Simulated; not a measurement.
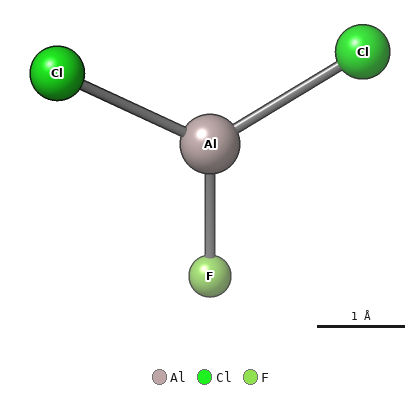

**Figure 1.** The input geometry (ball-and-stick view, seen at a tilt). Sticks mark near contacts.

# Run report: AlCl$_{2}$F, single-point calculation

The run: single-point calculation of AlCl$_{2}$F. Method and program: RKS B3LYP-D4/def2-TZVPP.

The geometry comes from this level: PBE0-D4/def2-TZVP.

**What the program printed**
```
Functional definition: B3LYP
  name "B3LYP"
  cite "Stephens, Devlin, Chabalowski & Frisch, J. Phys. Chem. 98, 11623 (1994) doi:10.1021/j100096a001"
  cite "Becke, Phys. Rev. A 38, 3098 (1988) doi:10.1103/PhysRevA.38.3098"
  cite "Lee, Yang & Parr, Phys. Rev. B 37, 785 (1988) doi:10.1103/PhysRevB.37.785"
  cite "Vosko, Wilk & Nusair, Can. J. Phys. 58, 1200 (1980) doi:10.1139/p80-159"
  parameter a0 = 0.2
  parameter ax = 0.72
  parameter ac = 0.81
  exchange = (1 - a0 - ax)*slater_x + ax*b88_x + a0*exact_x
  correlation = (1 - ac)*vwn_rpa_c + ac*lyp_c
1075 factors; their error is unknown
mean field evaluation 1: about -34365.7090 eV, gradient 4.3e1 eV
mean field evaluation 2: about -34359.4373 eV, gradient 8.0e1 eV
mean field evaluation 4: about -34368.6131 eV, gradient 1.8e0 eV
mean field evaluation 8: about -34368.6173 eV, gradient 1.7e-2 eV
mean field evaluation 16: about -34368.6811 eV, gradient 2.4e-5 eV
mean field -34368.68113796 eV, -1263.0257358913 hartree, gradient 2.4e-5 eV, S^2 0.000000; 0 other end points of the search recorded, 0 dependent functions left out
reference -34368.68137622 eV, -1263.0257446472 hartree; 28, 28 occupied and 129, 129 virtual orbitals, 1075 factors
Total energy: -34368.85792557 eV, -1263.0322327160 hartree
```

This output came from the following input.

**The input**
```yaml
crystal:
  periodic: [false, false, false]
  atoms:
    - {symbol: Al, position_ang: [-0.586805, -1.422273, 0.429898]}
    - {symbol: Cl, position_ang: [-0.765908, -2.334798, -1.413581]}
    - {symbol: Cl, position_ang: [0.905468, -1.950822, 1.755397]}
    - {symbol: F, position_ang: [-1.649567, -0.256004, 0.849105]}
basis:
  gaussian: {orbitals: def2-TZVPP}
hamiltonian: {xc: {name: B3LYP}, dispersion: d4}
```

Launch command:
```bash
dft run in.yaml --threads 8 --pin off --events-out ev --progress --plain --max-ram 19148MiB
```

**Key numbers**

```csv
quantity,value
outcome,converged
total energy,−34368.8579 eV
mean-field energy,−34368.6814 eV
dispersion energy,−0.1765 eV
SCF solution under orbital rotations,stable
hardware,"8 threads of Intel Xeon @ 2.50GHz, 180 GiB of memory available, shared host"
wall time,1.9 s (CPU time 8.9 s)
peak memory,0.6 GiB
```
